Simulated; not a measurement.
# MgO: the dielectric function

Periclase (MgO), space group Fm3̄m (No. 225), a = 4.217 Å. The program computed the response with r²SCAN, from independent transitions between the bands, on a mesh of 12 × 12 × 12 k-points, with Gaussian lines of 0.17 eV full width.

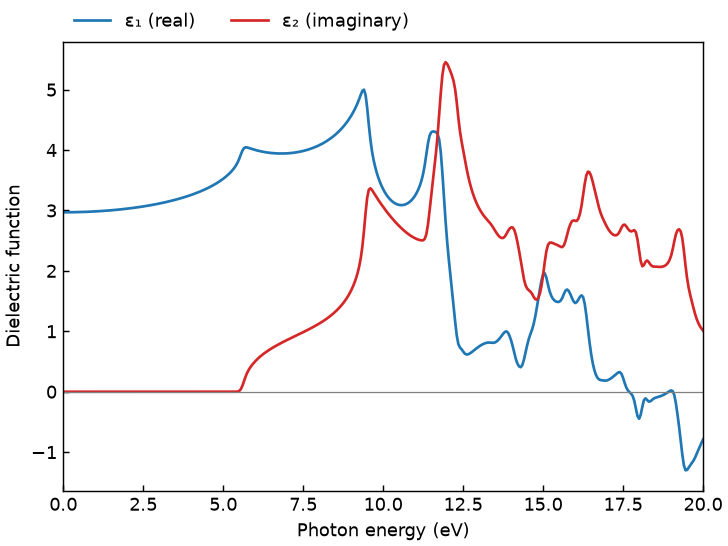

With the ions held still, the dielectric constant at zero frequency is 2.97; its root, 1.72, is the refractive index between the lattice vibrations and the gap. ε₂ is largest at 11.9 eV, where it reaches 5.45, with further clear peaks at 9.6, 16.4 and 19.2 eV. ε₁ first turns negative at 17.7 eV. The smallest vertical gap on the mesh is 5.59 eV.

Small bumps, above all near the onset, can be left over from the k-mesh. The attraction between electron and hole is left out; with a gap this wide it binds excitons that shape the first part of a measured spectrum. Local fields are left out too. Since r²SCAN tends to underestimate gaps, a measured spectrum probably starts at higher energy, and what the run absorbs below the true gap is an error of the functional.

Cost of the run (SCF and optical response, r2SCAN, MgO, 2 atoms, k-mesh 9×9×9, cutoff 500 eV, dense mesh 12×12×12): 5.4 s of wall time on 4 threads of Arm Neoverse V1, shared host.
